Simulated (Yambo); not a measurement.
System: zincblende InP, space group F-43m (No. 216), 2 atoms in the primitive cell; cubic a = 5.861 Å. Starting point: PBE, PseudoDojo 0.4 SR PBE stringent, no spin polarisation, no spin-orbit coupling, 4×4×4 k mesh, 1116 eV cutoff, fixed occupations (Yambo 5.3.0). Many-body step: HF with cutoff of exchange and Vxc 82 Ry.

In PBE the smallest gap over these k points is 0.71 eV, with direct gaps of 0.71 eV at Γ, 2.47 eV at L and 4.08 eV at X.

### What does HF give?

Over the k points that were corrected, the smallest gap goes from 0.71 eV in PBE (direct at Γ) to 6.46 eV in HF (direct at Γ), a change of +5.75 eV (+809 %). Counted from the valence top, the lowest empty level moves by +5.75 eV at Γ, +5.76 eV at L and +5.38 eV at X; over the 8 points that were corrected the shifts run from +5.38 to +6.13 eV: a spread of 0.75 eV on a mean of 5.79 eV, so one scissor shift doesn't describe this level. The top filled level also moves against the valence top, by −0.93 eV at W.

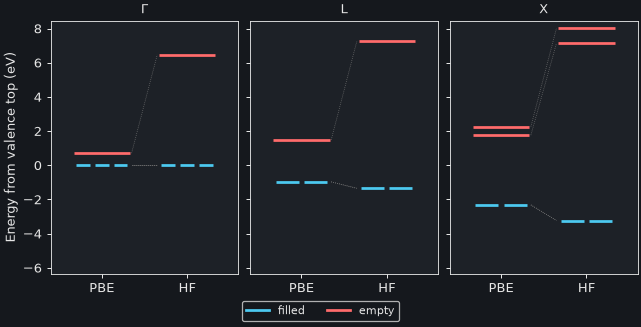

Levels at Γ, L and X in PBE and in HF, each set counted from its own valence top. Only the states that were corrected are drawn, so degenerate partners can be missing.

| k point | PBE direct gap (eV) | HF direct gap (eV) |
| --- | --- | --- |
| Γ | 0.71 | 6.46 |
| L | 2.47 | 8.61 |
| X | 4.08 | 10.38 |

Hartree-Fock has no screening and overstates gaps by far. The k mesh is coarse (spacing up to 0.46 Å⁻¹), so the values aren't converged. Spin-orbit coupling is left out, which matters for In.

Cost: the Yambo run behind this (2 atoms in its input) needed 10 s (wall time) on one thread of Arm Neoverse V2. The host was shared with other jobs. The ground-state run before it isn't counted.
